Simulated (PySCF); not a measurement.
# C3H6 (cyclopropane): TPSS/def2-SVPD

What is the energy change on altering one bond length of C3H6 (cyclopropane) at TPSS/def2-SVPD? Input form: a Python script.

The results are computed with PySCF 2.14.0.

1 further run of the same task is left out (set aside as unsound or not needed).

## Step 1: Starting point

The species is C3H6 (9 atoms), meant as a singlet with charge 0. SMILES: `C1CC1`. Geometry: relaxed at PBE0-D4/def2-TZVP.

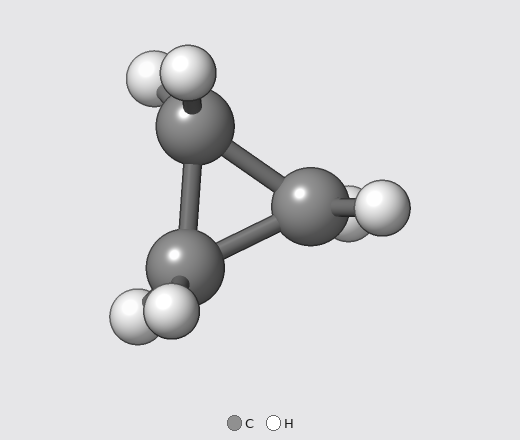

Viewed from a chosen angle; carbon grey, hydrogen white.

## Step 2: A single-point energy at TPSS/def2-SVPD

job.py

```python
from pyscf import gto, dft

mol = gto.M(
    atom=[
    ('C', (-0.517900, 0.019300, -0.686000)),
    ('C', (0.732100, 0.469600, 0.003900)),
    ('C', (-0.184700, -0.504300, 0.676400)),
    ('H', (-1.333400, 0.726200, -0.773800)),
    ('H', (-0.419800, -0.654400, -1.528000)),
    ('H', (0.766100, 1.482700, 0.384900)),
    ('H', (1.679800, 0.102000, -0.369100)),
    ('H', (0.140000, -1.533900, 0.760300)),
    ('H', (-0.773700, -0.153400, 1.514500)),
],
    basis='def2-svpd',
    max_memory=1860,
    spin=0,
    verbose=4,
)

mf = dft.RKS(mol)
mf.xc = 'tpss'
mf.grids.level = 5
mf.conv_tol = 1e-10
mf.kernel()
if not mf.converged:
    mf = mf.newton().run(mf.mo_coeff, mf.mo_occ)

e_final = mf.e_tot
print(f'total energy: {e_final:.8f} hartree')
```

Run with:

```sh
OMP_NUM_THREADS=1 python job.py
```

The log of the run:

```text
PySCF version 2.14.0

[INPUT] num. atoms = 9
[INPUT] num. electrons = 24
[INPUT] charge = 0
[INPUT] spin (= nelec alpha-beta = 2S) = 0
[INPUT] symmetry False subgroup None
[INPUT] Mole.unit = angstrom
[INPUT] Symbol           X                Y                Z      unit          X                Y                Z       unit  Magmom
[INPUT]  1 C     -0.517900000000   0.019300000000  -0.686000000000 AA   -0.978689159912   0.036471714204  -1.296352121452 Bohr   0.0
[INPUT]  2 C      0.732100000000   0.469600000000   0.003900000000 AA    1.383468495794   0.887415388096   0.007369931886 Bohr   0.0
[INPUT]  3 C     -0.184700000000  -0.504300000000   0.676400000000 AA   -0.349032415207  -0.952988884618   1.278210750656 Bohr   0.0
[INPUT]  4 H     -1.333400000000   0.726200000000  -0.773800000000 AA   -2.519760814495   1.372319111659  -1.462270075188 Bohr   0.0
[INPUT]  5 H     -0.419800000000  -0.654400000000  -1.528000000000 AA   -0.793307027092  -1.236636775915  -2.887501518335 Bohr   0.0
[INPUT]  6 H      0.766100000000   1.482700000000   0.384900000000 AA    1.447719184029   2.801896924893   0.727355585345 Bohr   0.0
[INPUT]  7 H      1.679800000000   0.102000000000  -0.369100000000 AA    3.174361944044   0.192752064706  -0.697497912577 Bohr   0.0
[INPUT]  8 H      0.140000000000  -1.533900000000   0.760300000000 AA    0.264561657439  -2.898650902470   1.436758772507 Bohr   0.0
[INPUT]  9 H     -0.773700000000  -0.153400000000   1.514500000000 AA   -1.462081102576  -0.289883987508   2.861990215654 Bohr   0.0

nuclear repulsion = 76.0739090393868
number of shells = 48
number of NR pGTOs = 150
number of NR cGTOs = 108
basis = def2-svpd
ecp = {}

******** <class 'pyscf.dft.rks.RKS'> ********
method = RKS
initial guess = minao
damping factor = 0
level_shift factor = 0
DIIS = <class 'pyscf.scf.diis.CDIIS'>
diis_start_cycle = 1
diis_space = 8
diis_damp = 0
SCF conv_tol = 1e-10
SCF conv_tol_grad = None
SCF max_cycles = 50
direct_scf = True
direct_scf_tol = 1e-13
XC library pyscf.dft.libxc version 7.0.0
    S. Lehtola, C. Steigemann, M. J.T. Oliveira, and M. A.L. Marques.,  SoftwareX 7, 1–5 (2018)
XC functionals = tpss
    J. Tao, J. P. Perdew, V. N. Staroverov, and G. E. Scuseria.,  Phys. Rev. Lett. 91, 146401 (2003)
    J. Tao, J. P. Perdew, V. N. Staroverov, and G. E. Scuseria.,  Phys. Rev. Lett. 91, 146401 (2003)
radial grids:
    Treutler-Ahlrichs [JCP 102, 346 (1995); DOI:10.1063/1.469408] (M4) radial grids

becke partition: Becke, JCP 88, 2547 (1988); DOI:10.1063/1.454033
pruning grids: <function nwchem_prune>
grids dens level: 5
symmetrized grids: False
atomic radii adjust function: <function treutler_atomic_radii_adjust>
small_rho_cutoff = 0
Set gradient conv threshold to 1e-05
Initial guess from minao.
tot grids = 270176
init E= -117.944403398533
  HOMO = -0.36008975199532  LUMO = -0.00724675105806361  gap/eV = 9.60135
cycle= 1 E= -117.801947521214  delta_E= 0.142  |g|= 0.369  |ddm|= 3.92
  HOMO = -0.175922988210973  LUMO = 0.0403998712330065  gap/eV = 5.88644
cycle= 2 E= -117.758800835094  delta_E= 0.0431  |g|= 0.549  |ddm|= 0.927
  HOMO = -0.261521489319688  LUMO = 0.0236246737489365  gap/eV = 7.75922
cycle= 3 E= -117.842600962683  delta_E= -0.0838  |g|= 0.0286  |ddm|= 0.521
  HOMO = -0.261972949548263  LUMO = 0.0227830162644533  gap/eV = 7.74860
cycle= 4 E= -117.842789696886  delta_E= -0.000189  |g|= 0.004  |ddm|= 0.115
  HOMO = -0.261856604522969  LUMO = 0.0226934689146985  gap/eV = 7.74300
cycle= 5 E= -117.842793730163  delta_E= -4.03e-06  |g|= 0.000143  |ddm|= 0.0149
  HOMO = -0.261880274481268  LUMO = 0.0226884308187358  gap/eV = 7.74351
cycle= 6 E= -117.842793735677  delta_E= -5.51e-09  |g|= 1.21e-05  |ddm|= 0.000833
  HOMO = -0.261882901711911  LUMO = 0.0226866814327504  gap/eV = 7.74353
cycle= 7 E= -117.842793735708  delta_E= -3.04e-11  |g|= 8e-06  |ddm|= 6.36e-05
  HOMO = -0.261882597344013  LUMO = 0.022686903737358  gap/eV = 7.74353
Extra cycle  E= -117.842793735682  delta_E= 2.54e-11  |g|= 1.29e-05  |ddm|= 2.77e-05
converged SCF energy = -117.842793735682
total energy: -117.84279374 hartree
```

It took 98 s on 1 thread of Intel Xeon at 2.50GHz (Skylake/Cascade Lake), shared host; peak memory 0.6 GiB.

## Step 3: The distorted shape

run.py

```python
from pyscf import gto, dft

system = gto.Mole()
system.atom = '''
C     -0.547326     0.221384    -0.433433
C      0.702674     0.671684     0.256467
C     -0.214126    -0.302216     0.928967
H     -1.362826     0.928284    -0.521233
H     -0.419800    -0.654400    -1.528000
H      0.736674     1.684784     0.637467
H      1.650374     0.304084    -0.116533
H      0.110574    -1.331816     1.012867
H     -0.803126     0.048684     1.767067
'''
system.spin = 0
system.max_memory = 1860
system.charge = 0
system.basis = 'def2-svpd'
system.verbose = 4
system.build()

myscf = dft.RKS(system, xc='tpss')
myscf.grids.level = 5
myscf.conv_tol = 1e-10
myscf.kernel()
if not myscf.converged:
    myscf = myscf.newton().run(myscf.mo_coeff, myscf.mo_occ)

e_final = myscf.e_tot
print('Final energy', e_final)
```

Run with:

```sh
OMP_NUM_THREADS=1 python run.py
```

The log of the run:

```text
PySCF version 2.14.0

[INPUT] num. atoms = 9
[INPUT] num. electrons = 24
[INPUT] charge = 0
[INPUT] spin (= nelec alpha-beta = 2S) = 0
[INPUT] symmetry False subgroup None
[INPUT] Mole.unit = angstrom
[INPUT] Symbol           X                Y                Z      unit          X                Y                Z       unit  Magmom
[INPUT]  1 C     -0.547326000000   0.221384000000  -0.433433000000 AA   -1.034296240854   0.418355128361  -0.819069663349 Bohr   0.0
[INPUT]  2 C      0.702674000000   0.671684000000   0.256467000000 AA    1.327861414853   1.269298802252   0.484652389989 Bohr   0.0
[INPUT]  3 C     -0.214126000000  -0.302216000000   0.928967000000 AA   -0.404639496149  -0.571105470462   1.755493208759 Bohr   0.0
[INPUT]  4 H     -1.362826000000   0.928284000000  -0.521233000000 AA   -2.575367895437   1.754202525816  -0.984987617085 Bohr   0.0
[INPUT]  5 H     -0.419800000000  -0.654400000000  -1.528000000000 AA   -0.793307027092  -1.236636775915  -2.887501518335 Bohr   0.0
[INPUT]  6 H      0.736674000000   1.684784000000   0.637467000000 AA    1.392112103088   3.183780339049   1.204638043448 Bohr   0.0
[INPUT]  7 H      1.650374000000   0.304084000000  -0.116533000000 AA    3.118754863103   0.574635478862  -0.220215454474 Bohr   0.0
[INPUT]  8 H      0.110574000000  -1.331816000000   1.012867000000 AA    0.208954576498  -2.516767488314   1.914041230610 Bohr   0.0
[INPUT]  9 H     -0.803126000000   0.048684000000   1.767067000000 AA   -1.517688183517   0.091999426648   3.339272673757 Bohr   0.0

nuclear repulsion = 74.9950017643339
number of shells = 48
number of NR pGTOs = 150
number of NR cGTOs = 108
basis = def2-svpd
ecp = {}

******** <class 'pyscf.dft.rks.RKS'> ********
method = RKS
initial guess = minao
damping factor = 0
level_shift factor = 0
DIIS = <class 'pyscf.scf.diis.CDIIS'>
diis_start_cycle = 1
diis_space = 8
diis_damp = 0
SCF conv_tol = 1e-10
SCF conv_tol_grad = None
SCF max_cycles = 50
direct_scf = True
direct_scf_tol = 1e-13
XC library pyscf.dft.libxc version 7.0.0
    S. Lehtola, C. Steigemann, M. J.T. Oliveira, and M. A.L. Marques.,  SoftwareX 7, 1–5 (2018)
XC functionals = tpss
    J. Tao, J. P. Perdew, V. N. Staroverov, and G. E. Scuseria.,  Phys. Rev. Lett. 91, 146401 (2003)
    J. Tao, J. P. Perdew, V. N. Staroverov, and G. E. Scuseria.,  Phys. Rev. Lett. 91, 146401 (2003)
radial grids:
    Treutler-Ahlrichs [JCP 102, 346 (1995); DOI:10.1063/1.469408] (M4) radial grids

becke partition: Becke, JCP 88, 2547 (1988); DOI:10.1063/1.454033
pruning grids: <function nwchem_prune>
grids dens level: 5
symmetrized grids: False
atomic radii adjust function: <function treutler_atomic_radii_adjust>
small_rho_cutoff = 0
Set gradient conv threshold to 1e-05
[... 1 set-up line as earlier in the session ...]
tot grids = 270176
init E= -117.846676288169
  HOMO = -0.34273935380069  LUMO = -0.039057495542028  gap/eV = 8.26360
cycle= 1 E= -117.767112034733  delta_E= 0.0796  |g|= 0.364  |ddm|= 3.69
  HOMO = -0.175535526006334  LUMO = 0.0225157439553771  gap/eV = 5.38925
cycle= 2 E= -117.709343467679  delta_E= 0.0578  |g|= 0.582  |ddm|= 0.95
  HOMO = -0.261167308436677  LUMO = 0.00141773082274321  gap/eV = 7.14530
cycle= 3 E= -117.807700154037  delta_E= -0.0984  |g|= 0.0351  |ddm|= 0.559
  HOMO = -0.262136765265357  LUMO = 0.00233167909068399  gap/eV = 7.19655
cycle= 4 E= -117.807884244525  delta_E= -0.000184  |g|= 0.0214  |ddm|= 0.11
  HOMO = -0.26176244740037  LUMO = 0.0011466698518392  gap/eV = 7.15412
cycle= 5 E= -117.807991948475  delta_E= -0.000108  |g|= 0.00653  |ddm|= 0.0335
  HOMO = -0.261827443906302  LUMO = 0.00139377438540578  gap/eV = 7.16261
cycle= 6 E= -117.808003337504  delta_E= -1.14e-05  |g|= 0.000232  |ddm|= 0.0118
  HOMO = -0.261841680612773  LUMO = 0.00140490346551747  gap/eV = 7.16330
cycle= 7 E= -117.808003355957  delta_E= -1.85e-08  |g|= 5.18e-05  |ddm|= 0.000762
  HOMO = -0.261846008172676  LUMO = 0.00139791727966498  gap/eV = 7.16323
cycle= 8 E= -117.808003356982  delta_E= -1.03e-09  |g|= 8.21e-06  |ddm|= 0.000185
  HOMO = -0.261846135338515  LUMO = 0.00139776023731519  gap/eV = 7.16323
cycle= 9 E= -117.808003357003  delta_E= -2.06e-11  |g|= 1.94e-06  |ddm|= 2.29e-05
  HOMO = -0.261845961476093  LUMO = 0.00139813284305124  gap/eV = 7.16324
Extra cycle  E= -117.808003357004  delta_E= -9.09e-13  |g|= 1.76e-06  |ddm|= 7.55e-06
converged SCF energy = -117.808003357004
Final energy -117.8080033570039
```

Wall time 96 s (1 thread of Intel Xeon at 2.50GHz (Skylake/Cascade Lake), shared host); peak memory 0.61 GiB.

## Step 4: What came out

At TPSS/def2-SVPD:

| quantity | value |
| --- | --- |
| first shape: total energy | -117.84279 Eh |
| first shape: dipole moment | 0.00 D |
| first shape: HOMO energy | -7.13 eV |
| first shape: LUMO energy | 0.62 eV |
| first shape: HOMO–LUMO gap | 7.74 eV |
| distorted shape: total energy | -117.80800 Eh |
| distorted shape: dipole moment | 0.33 D |
| distorted shape: HOMO energy | -7.13 eV |
| distorted shape: LUMO energy | 0.04 eV |
| distorted shape: HOMO–LUMO gap | 7.16 eV |
| energy change with the C1–H5 bond stretched from 1.083 to 1.408 Å | 0.947 eV |

What this shows: With the C1–H5 bond stretched from 1.083 to 1.408 Å the energy rises by 0.95 eV (91.3 kJ/mol). The first shape isn't relaxed at this level, so the change isn't measured from a minimum. Mulliken charges (first shape) run from -0.20 on H7 to +0.40 on C1; in a basis this large or diffuse they mean little. Mulliken charges (distorted shape) run from -0.24 on H4 to +0.38 on C2; in a basis this large or diffuse they mean little.
